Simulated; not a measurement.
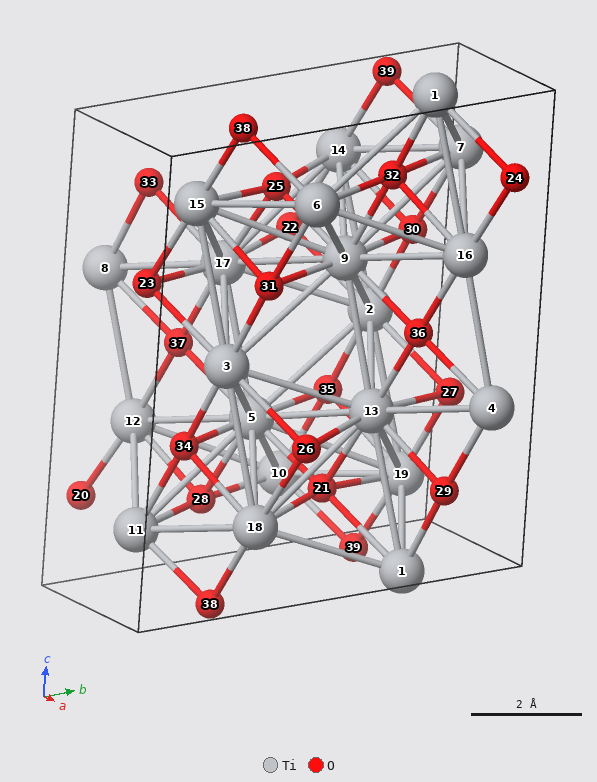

**Figure 1.** The input geometry (ball-and-stick view of the cell of the calculation, seen slightly off an axis; atoms are numbered from 1 in the order of the input). An atom can appear more than once, as a periodic image.

## Geometry relaxation, with input and output: Ti19O20 (part 1 of 3)

The run: geometry relaxation of Ti19O20 (defect cell, 39 atoms in the cell). Method and program: DFT PBE, scalar-relativistic, plane waves, PAW, spin-polarised.

The structure derives from an entry of the Crystallography Open Database. Figures and captions count atoms from 1; the log counts them from 0 in places.

**Input file**
```yaml
crystal:
  lattice:
    - [-1.763556, 4.142, 5.58309]
    - [-1.763556, -4.142, 5.58309]
    - [7.576444, 0.0, 5.58309]
  atoms:
    - { symbol: Ti, position: [0.75, 0.75, 0.0] }
    - { symbol: Ti, position: [0.25, 0.75, 0.5] }
    - { symbol: Ti, position: [0.75, 0.25, 0.5] }
    - { symbol: Ti, position: [0.914, 0.914, 0.336] }
    - { symbol: Ti, position: [0.414, 0.414, 0.336] }
    - { symbol: Ti, position: [0.9155110571, 0.4156451964, 0.8320554239] }
    - { symbol: Ti, position: [0.4138568057, 0.9164619437, 0.8345857999] }
    - { symbol: Ti, position: [0.086, 0.086, 0.664] }
    - { symbol: Ti, position: [0.586, 0.586, 0.664] }
    - { symbol: Ti, position: [0.0880885558, 0.5829823835, 0.1628803547] }
    - { symbol: Ti, position: [0.5942064769, 0.0822437515, 0.1642591522] }
    - { symbol: Ti, position: [0.163028874, 0.1680512117, 0.3380469138] }
    - { symbol: Ti, position: [0.6633, 0.6633, 0.34] }
    - { symbol: Ti, position: [0.1630940324, 0.6600151285, 0.838996761] }
    - { symbol: Ti, position: [0.6651209373, 0.1634809007, 0.8452582657] }
    - { symbol: Ti, position: [0.8367, 0.8367, 0.66] }
    - { symbol: Ti, position: [0.3289233539, 0.3326896453, 0.6636711169] }
    - { symbol: Ti, position: [0.8366357078, 0.3326884573, 0.1587708922] }
    - { symbol: Ti, position: [0.336792065, 0.8405431696, 0.1509009756] }
    - { symbol: O, position: [0.0779831493, 0.0661752532, 0.1875084863], spin: 0.5 }
    - { symbol: O, position: [0.5715, 0.5715, 0.181] }
    - { symbol: O, position: [0.0715, 0.5715, 0.681] }
    - { symbol: O, position: [0.5715, 0.0715, 0.681] }
    - { symbol: O, position: [0.9285, 0.9285, 0.819] }
    - { symbol: O, position: [0.4258592933, 0.4329462342, 0.8199165124], spin: 0.5 }
    - { symbol: O, position: [0.9285, 0.4285, 0.319] }
    - { symbol: O, position: [0.4285, 0.9285, 0.319] }
    - { symbol: O, position: [0.3277350944, 0.3181441935, 0.1690524453], spin: 0.5 }
    - { symbol: O, position: [0.827, 0.827, 0.165] }
    - { symbol: O, position: [0.327, 0.827, 0.665] }
    - { symbol: O, position: [0.827, 0.327, 0.665] }
    - { symbol: O, position: [0.673, 0.673, 0.835] }
    - { symbol: O, position: [0.1705366052, 0.1632388723, 0.840767102], spin: 0.5 }
    - { symbol: O, position: [0.673, 0.173, 0.335] }
    - { symbol: O, position: [0.173, 0.673, 0.335] }
    - { symbol: O, position: [0.75, 0.75, 0.5] }
    - { symbol: O, position: [0.25, 0.25, 0.5] }
    - { symbol: O, position: [0.75, 0.25, 0.0] }
    - { symbol: O, position: [0.25, 0.75, 0.0] }
magnetization:
  spin_polarized: true
basis:
  ecutwfc: 420
  fft_grid_basis: typed
kpoints:
  mp_grid: { grid: [2, 2, 2] }
hamiltonian:
  xc: pbe
  pseudopotentials: { kind: paw }
scf:
  occupations: { method: gaussian, width: 0.05 }
output:
  forces: true
  stress: false
  eigenvalues: false
  bader: false
  write_density: false
  volumetric_format: npy
  populations: true
relax:
  adjacent_minimum: "off"
  max_steps: 30
  f_tol: 0.05
```

Command:
```bash
dft run input.yaml --threads 4 --pin off --max-ram 10240MiB --backend cpu --events-out ev --progress --plain --runs-dir out
```

**Output**
```
settings of this run that can trade accuracy for cost: output.eigenvalues: false. Do not mix this run's numbers with those of runs without the same settings; the input reference describes each key
Engine: dft, aarch64-unknown-linux-gnu
Pseudopotentials: kind: paw
Pseudopotential: Ti, paw, valence charge 12, recommended cutoff 420 eV (normal), Ti.paw
Pseudopotential: O, paw, valence charge 6, recommended cutoff 420 eV (normal), O.paw
Functional definition: PBE
  parameter kappa = 0.804
  parameter beta = 0.06672455060314922
  exchange = pbe_x(kappa = kappa, mu = beta*pi^2/3)
  correlation = pbe_c(beta = beta)
Crystal: 39 atoms, lattice volume = 431.978 Å³
Basis set: ecut = 420 eV, 8403 PW (Γ), exchange–correlation on 96×96×128 points (8 copies of the dense FFT grid, shifted against one another)
Bands: 214, of which v1, the nominal top of the filled ones, is band 174 counted from 1 (173 counted from 0)
Symmetry: 1 space group operations
Space group: P1 (ITA 1), of the structure as read, at distance tolerance 7.6e-5 Å
Magnetic group: BNS 1.1 (UNI 1), of the structure as read, at distance tolerance 7.6e-5 Å
k-points: 8
Non-local potential: Ti, projectors of the file, l = 0: 3, l = 1: 2, l = 2: 3, l = 3: 1
Non-local potential: O, projectors of the file, l = 0: 2, l = 1: 2, l = 2: 1
PAW form: soft (Blöchl's): semilocal exchange-correlation on the pseudo side does not see the compensation charge
PAW one-centre angular grid: Ti, 590 points (default); XC on 64 Gauss nodes
PAW one-centre angular grid: O, 110 points (default); XC on 64 Gauss nodes
Initial density: superposition of atomic densities (chi_scale 0.1, normalization cell, long waves kept (reshape's long-wave potential 0.33 eV rms))
Starting moments: Σ|m| = 2 μB on 4 of 39 sites
Initial wavefunctions: pseudopotential atomic-orbital guess
Functional: x = pbe(κ = 0.804, μ = 0.2195149727645171), c = pbe(β = 0.06672455060314922)
SCF iter   1: F=—  HF=-58913.922938 eV  |F-HF|=—  |Δ(HF+E_count)|=         —  Δρ=8.39e-2 (↑8.39e-2 ↓7.77e-2)  dr2=2.74e2  dr2_m=3.79e-1  M=0.337 μB ∫|m|=0.920 μB  β_m=0.30  ethr=3.10e-3  ⟨swp⟩=6.5  Hψ=13531  notcnv=0  defer=5
Mixer restart at iter 1: flushing history
preconditioner: auto → Kerker (q_TF=auto, 2.632 Å⁻¹)  [metal: Δε(μ)=0.008 eV  Ē_g=8.215 eV  σ=0.050 eV  W_gap=0.09  n_scr=130 (ndim 8)  ℏωp=25.0 eV  f_vac=0.001  D(μ)=23.60/eV (n_scr^D=226)]
spin=Collinear: Kerker preconditioning applied to the charge; magnetization (m = ρ↑ − ρ↓) channel mixes plain (no charge-response kernel on spin).
SCF iter   2: F=—  HF=-58894.296456 eV  |F-HF|=—  |Δ(HF+E_count)|=    1.96e1  Δρ=3.70e-2 (↑3.70e-2 ↓3.29e-2)  dr2=3.81e1  dr2_m=2.60e-1  M=0.263 μB ∫|m|=0.647 μB  β_m=0.30  ethr=3.10e-3  ⟨swp⟩=3.0  Hψ=6741  notcnv=0  defer=518
SCF iter   3: F=—  HF=-58890.249447 eV  |F-HF|=—  |Δ(HF+E_count)|=    4.05e0  Δρ=2.04e-2 (↑2.04e-2 ↓1.96e-2)  dr2=2.36e1  dr2_m=1.78e-1  M=0.212 μB ∫|m|=0.510 μB  β_m=0.42  ethr=3.10e-3  ⟨swp⟩=2.9  Hψ=5886  notcnv=0  defer=457
SCF iter   4: F=—  HF=-58890.394989 eV  |F-HF|=—  |Δ(HF+E_count)|=   1.46e-1  Δρ=1.39e-2 (↑1.22e-2 ↓1.39e-2)  dr2=1.08e1  dr2_m=4.38e-2  M=0.095 μB ∫|m|=0.269 μB  β_m=0.50  ethr=3.10e-3  ⟨swp⟩=2.0  Hψ=3911  notcnv=0  defer=457
SCF iter   5: F=—  HF=-58890.246247 eV  |F-HF|=—  |Δ(HF+E_count)|=   1.49e-1  Δρ=1.36e-2 (↑1.36e-2 ↓1.35e-2)  dr2=6.56e0  dr2_m=9.88e-4  M=0.015 μB ∫|m|=0.121 μB  β_m=0.43  ethr=3.09e-3  ⟨swp⟩=2.4  Hψ=4890  notcnv=0  defer=451
SCF iter   6: F=—  HF=-58889.384197 eV  |F-HF|=—  |Δ(HF+E_count)|=   8.62e-1  Δρ=5.37e-3 (↑5.37e-3 ↓5.34e-3)  dr2=7.95e-1  dr2_m=2.53e-3  M=0.002 μB ∫|m|=0.083 μB  β_m=0.54  ethr=1.89e-3  ⟨swp⟩=2.1  Hψ=3903  notcnv=0  defer=451
SCF iter   7: F=—  HF=-58889.478005 eV  |F-HF|=—  |Δ(HF+E_count)|=         —  Δρ=4.38e-3 (↑4.32e-3 ↓4.38e-3)  dr2=6.95e-1  dr2_m=1.68e-3  M=0.010 μB ∫|m|=0.057 μB  β_m=0.54  ethr=2.28e-4  ⟨swp⟩=2.2  Hψ=4410  notcnv=0  defer=474
Mixer restart at iter 7: flushing history
SCF iter   8: F=—  HF=-58889.565906 eV  |F-HF|=—  |Δ(HF+E_count)|=   8.79e-2  Δρ=5.19e-3 (↑5.19e-3 ↓5.18e-3)  dr2=9.68e-1  dr2_m=4.20e-4  M=0.010 μB ∫|m|=0.044 μB  β_m=0.44  ethr=2.00e-4  ⟨swp⟩=2.8  Hψ=5262  notcnv=0  defer=474
SCF iter   9: F=—  HF=-58889.520287 eV  |F-HF|=—  |Δ(HF+E_count)|=   4.56e-2  Δρ=1.96e-3 (↑1.93e-3 ↓1.96e-3)  dr2=1.80e-1  dr2_m=3.13e-4  M=0.010 μB ∫|m|=0.042 μB  β_m=0.48  ethr=2.00e-4  ⟨swp⟩=2.4  Hψ=3844  notcnv=0  defer=474
SCF iter  10: F=—  HF=-58889.544600 eV  |F-HF|=—  |Δ(HF+E_count)|=   2.43e-2  Δρ=2.40e-3 (↑2.38e-3 ↓2.40e-3)  dr2=2.50e-1  dr2_m=6.44e-5  M=0.010 μB ∫|m|=0.030 μB  β_m=0.27  ethr=5.17e-5  ⟨swp⟩=2.0  Hψ=3886  notcnv=0  defer=476
SCF iter  11: F=—  HF=-58889.539832 eV  |F-HF|=—  |Δ(HF+E_count)|=   4.77e-3  Δρ=8.10e-4 (↑8.07e-4 ↓8.10e-4)  dr2=4.66e-2  dr2_m=8.05e-6  M=0.009 μB ∫|m|=0.020 μB  β_m=0.47  ethr=5.17e-5  ⟨swp⟩=2.0  Hψ=3747  notcnv=0  defer=476
SCF iter  12: F=—  HF=-58889.538631 eV  |F-HF|=—  |Δ(HF+E_count)|=   1.20e-3  Δρ=6.31e-4 (↑5.85e-4 ↓6.31e-4)  dr2=1.15e-2  dr2_m=7.06e-5  M=0.007 μB ∫|m|=0.012 μB  β_m=0.48  ethr=1.34e-5  ⟨swp⟩=2.0  Hψ=4660  notcnv=0  defer=476
SCF iter  13: F=—  HF=-58889.544264 eV  |F-HF|=—  |Δ(HF+E_count)|=   5.63e-3  Δρ=3.16e-4 (↑2.96e-4 ↓3.16e-4)  dr2=2.56e-3  dr2_m=6.78e-6  M=0.005 μB ∫|m|=0.009 μB  β_m=0.46  ethr=3.31e-6  ⟨swp⟩=2.0  Hψ=4715  notcnv=0  defer=476
SCF iter  14: F=—  HF=-58889.544785 eV  |F-HF|=—  |Δ(HF+E_count)|=   5.21e-4  Δρ=1.35e-4 (↑1.34e-4 ↓1.35e-4)  dr2=4.05e-4  dr2_m=1.24e-6  M=0.005 μB ∫|m|=0.008 μB  β_m=0.53  ethr=7.36e-7  ⟨swp⟩=1.9  Hψ=3827  notcnv=0  defer=476
SCF iter  15: F=—  HF=-58889.544858 eV  |F-HF|=—  |Δ(HF+E_count)|=   7.22e-5  Δρ=8.42e-5 (↑8.42e-5 ↓8.28e-5)  dr2=1.59e-4  dr2_m=3.23e-7  M=0.004 μB ∫|m|=0.007 μB  β_m=0.58  ethr=1.16e-7  ⟨swp⟩=2.0  Hψ=4141  notcnv=0  defer=476
SCF iter  16: F=—  HF=-58889.544868 eV  |F-HF|=—  |Δ(HF+E_count)|=   1.04e-5  Δρ=5.97e-5 (↑5.97e-5 ↓5.86e-5)  dr2=1.13e-4  dr2_m=1.33e-7  M=0.004 μB ∫|m|=0.006 μB  β_m=0.54  ethr=4.56e-8  ⟨swp⟩=2.0  Hψ=4466  notcnv=0  defer=476
SCF iter  17: F=—  HF=-58889.544870 eV  |F-HF|=—  |Δ(HF+E_count)|=   2.07e-6  Δρ=4.05e-5 (↑4.05e-5 ↓4.01e-5)  dr2=7.21e-5  dr2_m=7.17e-8  M=0.004 μB ∫|m|=0.006 μB  β_m=0.47  ethr=3.24e-8  ⟨swp⟩=2.0  Hψ=3759  notcnv=0  defer=476
SCF iter  18: F=-58889.544856 eV  HF=-58889.544869 eV  |F-HF|=1.29e-5  |Δ(HF+E_count)|=   1.22e-6  Δρ=1.67e-5 (↑1.63e-5 ↓1.67e-5)  dr2=2.00e-5  dr2_m=4.59e-8  M=0.004 μB ∫|m|=0.005 μB  ethr=1.80e-8  ⟨swp⟩=3.0  Hψ=7308  notcnv=0
WARN: the starting moments were not kept: the SCF closed with an absolute magnetisation of 5.0e-3 μB, where they sum to 2 μB in size (4 sites). That is at most 0.1 of that sum. Measured as dr2_m measures the in/out step, that magnetisation stands 1.4e-6 eV from none, at or under the dr2_threshold of 6.3e-5 eV: it is no larger than a step whose dr2_m would equal this threshold. The system may hold no moment; this SCF shows only that its start led to no more than that. To try another start: raise the starting moments (crystal.atoms[].spin, magnetization.per_species, magnetization.initial_magnetization, or on a non-collinear deck that types none of these the spinor_matrix: blocks that start its atoms; where the total moment is fixed, keep their sum and leave initial_magnetization as it is; typed ones take the place of any that the run laid by itself, positive ones on a crystal's lanthanoids without a Hubbard term where scf.initial_density.shell_occupations: [] is typed) or, if the notice of its spin-set hold's release reads "site moments contracting" or "site moments show no strong build", lengthen the hold (scf.mixing.spin_hold: { on: { confirm: 4 } }). Each may lead to a state that holds a moment. A second SCF, from the converged charge density, with the starting moments and any scf.initial_density.shell_occupations laid on it anew, would have followed, and was not run: the deck does not ask for one (magnetization.retry_lost_moments is false, the default). To let it run, set magnetization.retry_lost_moments: true and run the deck again, where that key's refused combinations let it; where memory then withholds it, that run's warning says so.
SCF 1 converged in 18 iterations: F = -58889.544856 eV  dr2 = 2.00e-5
  greatest PAW one-centre occupation: 0.999 electrons in one spin orbital (limit 2), on the Ti atom at site 6 (counted from 0), in its partial waves of l = 0
relax step   1: F+E_penalty+E_count = -58889.54485588 eV  Δ(F+E_penalty+E_count) = +0.000e0 eV  max|allowed force component| = 2.183e0 eV/Å  Δτ_max = 0.0000 Å  (18 SCF iters, dr2 threshold 6.25e-5 eV, accepted)
Initial density: handed on by an earlier stage of this run
Starting moments: Σ|m| = 2 μB on 4 of 39 sites; this step starts from the density that it was given
Initial wavefunctions: those handed on with the density
iter 1 solved again at ethr=4.43e-4 eV; its pass at ethr=3.10e-3 eV (dr2=1.54e0 eV) is discarded
SCF iter   1: F=—  HF=-58890.782313 eV  |F-HF|=—  |Δ(HF+E_count)|=         —  Δρ=6.68e-3 (↑6.68e-3 ↓5.92e-3)  dr2=1.56e0  dr2_m=2.19e-2  M=0.001 μB ∫|m|=0.049 μB  β_m=0.30  ethr=4.43e-4  ⟨swp⟩=1.5  Hψ=10340  notcnv=0  defer=437
preconditioner: auto → Kerker (q_TF=auto, 2.632 Å⁻¹)  [metal: Δε(μ)=0.005 eV  Ē_g=9.432 eV  σ=0.050 eV  W_gap=0.05  n_scr=130 (ndim 8)  ℏωp=25.0 eV  f_vac=0.031  D(μ)=20.63/eV (n_scr^D=188)]
spin=Collinear: Kerker preconditioning applied to the charge; magnetization (m = ρ↑ − ρ↓) channel mixes plain (no charge-response kernel on spin).
SCF iter   2: F=—  HF=-58890.711910 eV  |F-HF|=—  |Δ(HF+E_count)|=   7.04e-2  Δρ=4.00e-3 (↑4.00e-3 ↓3.32e-3)  dr2=2.64e-1  dr2_m=1.20e-2  M=0.002 μB ∫|m|=0.037 μB  β_m=0.34  ethr=4.43e-4  ⟨swp⟩=2.0  Hψ=3889  notcnv=0  defer=437
SCF iter   3: F=—  HF=-58890.697663 eV  |F-HF|=—  |Δ(HF+E_count)|=   1.42e-2  Δρ=2.65e-3 (↑2.65e-3 ↓2.28e-3)  dr2=1.76e-1  dr2_m=5.05e-3  M=0.002 μB ∫|m|=0.026 μB  β_m=0.41  ethr=7.59e-5  ⟨swp⟩=2.0  Hψ=3915  notcnv=0  defer=437
SCF iter   4: F=—  HF=-58890.684681 eV  |F-HF|=—  |Δ(HF+E_count)|=   1.30e-2  Δρ=1.38e-3 (↑1.38e-3 ↓1.36e-3)  dr2=7.92e-2  dr2_m=4.05e-4  M=0.003 μB ∫|m|=0.011 μB  β_m=0.38  ethr=5.04e-5  ⟨swp⟩=2.0  Hψ=3915  notcnv=0  defer=437
SCF iter   5: F=—  HF=-58890.678087 eV  |F-HF|=—  |Δ(HF+E_count)|=   6.59e-3  Δρ=6.23e-4 (↑6.23e-4 ↓5.98e-4)  dr2=1.16e-2  dr2_m=2.96e-5  M=0.003 μB ∫|m|=0.006 μB  β_m=0.41  ethr=2.28e-5  ⟨swp⟩=2.0  Hψ=3952  notcnv=0  defer=437
SCF iter   6: F=—  HF=-58890.676928 eV  |F-HF|=—  |Δ(HF+E_count)|=   1.16e-3  Δρ=4.54e-4 (↑4.54e-4 ↓4.03e-4)  dr2=3.93e-3  dr2_m=6.62e-5  M=0.003 μB ∫|m|=0.007 μB  β_m=0.51  ethr=3.34e-6  ⟨swp⟩=2.1  Hψ=4107  notcnv=0  defer=436
SCF iter   7: F=—  HF=-58890.676553 eV  |F-HF|=—  |Δ(HF+E_count)|=   3.75e-4  Δρ=2.65e-4 (↑2.65e-4 ↓2.48e-4)  dr2=1.75e-3  dr2_m=2.18e-5  M=0.003 μB ∫|m|=0.005 μB  β_m=0.48  ethr=1.13e-6  ⟨swp⟩=2.0  Hψ=4075  notcnv=0  defer=436
SCF iter   8: F=—  HF=-58890.676465 eV  |F-HF|=—  |Δ(HF+E_count)|=   8.84e-5  Δρ=1.41e-4 (↑1.41e-4 ↓1.39e-4)  dr2=6.44e-4  dr2_m=6.36e-6  M=0.003 μB ∫|m|=0.005 μB  β_m=0.45  ethr=5.04e-7  ⟨swp⟩=2.0  Hψ=3857  notcnv=0  defer=436
SCF iter   9: F=—  HF=-58890.676445 eV  |F-HF|=—  |Δ(HF+E_count)|=   1.96e-5  Δρ=6.24e-5 (↑5.91e-5 ↓6.24e-5)  dr2=1.29e-4  dr2_m=1.05e-6  M=0.003 μB ∫|m|=0.004 μB  β_m=0.55  ethr=1.85e-7  ⟨swp⟩=2.0  Hψ=3891  notcnv=0  defer=436
SCF iter  10: F=—  HF=-58890.676453 eV  |F-HF|=—  |Δ(HF+E_count)|=   7.92e-6  Δρ=6.56e-5 (↑6.51e-5 ↓6.56e-5)  dr2=1.83e-4  dr2_m=8.55e-8  M=0.003 μB ∫|m|=0.004 μB  β_m=0.46  ethr=3.70e-8  ⟨swp⟩=2.0  Hψ=4235  notcnv=0  defer=436
SCF iter  11: F=-58890.676430 eV  HF=-58890.676446 eV  |F-HF|=1.68e-5  |Δ(HF+E_count)|=   6.44e-6  Δρ=2.69e-5 (↑2.69e-5 ↓2.54e-5)  dr2=3.18e-5  dr2_m=9.53e-8  M=0.003 μB ∫|m|=0.004 μB  ethr=2.87e-8  ⟨swp⟩=2.0  Hψ=7759  notcnv=0
the starting moments were not kept: the SCF closed with an absolute magnetisation of 3.8e-3 μB, where they sum to 2 μB in size (4 sites). That is at most 0.1 of that sum. Measured as dr2_m measures the in/out step, that magnetisation stands 8.6e-7 eV from none, at or under the dr2_threshold of 1.0e-4 eV: it is no larger than a step whose dr2_m would equal this threshold.
SCF 2 converged in 11 iterations: F = -58890.676430 eV  dr2 = 3.18e-5
[... from here on the iterations of each SCF are left out, up to the last one ...]
relax step   2: F+E_penalty+E_count = -58890.67642965 eV  Δ(F+E_penalty+E_count) = -1.132e0 eV  max|allowed force component| = 1.295e0 eV/Å  Δτ_max = 0.1203 Å  (11 SCF iters, dr2 threshold 1.00e-4 eV, accepted)
preconditioner: auto → Kerker (q_TF=auto, 2.632 Å⁻¹)  [metal: Δε(μ)=0.011 eV  Ē_g=9.448 eV  σ=0.050 eV  W_gap=0.12  n_scr=130 (ndim 8)  ℏωp=25.0 eV  f_vac=0.027  D(μ)=16.49/eV (n_scr^D=126)]
spin=Collinear: Kerker preconditioning applied to the charge; magnetization (m = ρ↑ − ρ↓) channel mixes plain (no charge-response kernel on spin).
the starting moments were not kept: the SCF closed with an absolute magnetisation of 7.5e-4 μB, where they sum to 2 μB in size (4 sites). That is at most 0.1 of that sum. Measured as dr2_m measures the in/out step, that magnetisation stands 2.5e-8 eV from none, at or under the dr2_threshold of 1.0e-4 eV: it is no larger than a step whose dr2_m would equal this threshold.
SCF 3 converged in 12 iterations: F = -58891.473264 eV  dr2 = 2.77e-5
```

Time and hardware: the run behind this (39 atoms in its input) took 9.3 min (wall time) on 4 threads of Arm Neoverse N1, with a peak memory of 2.7 GiB. The host was shared, so the time is rough. The program was a development build.
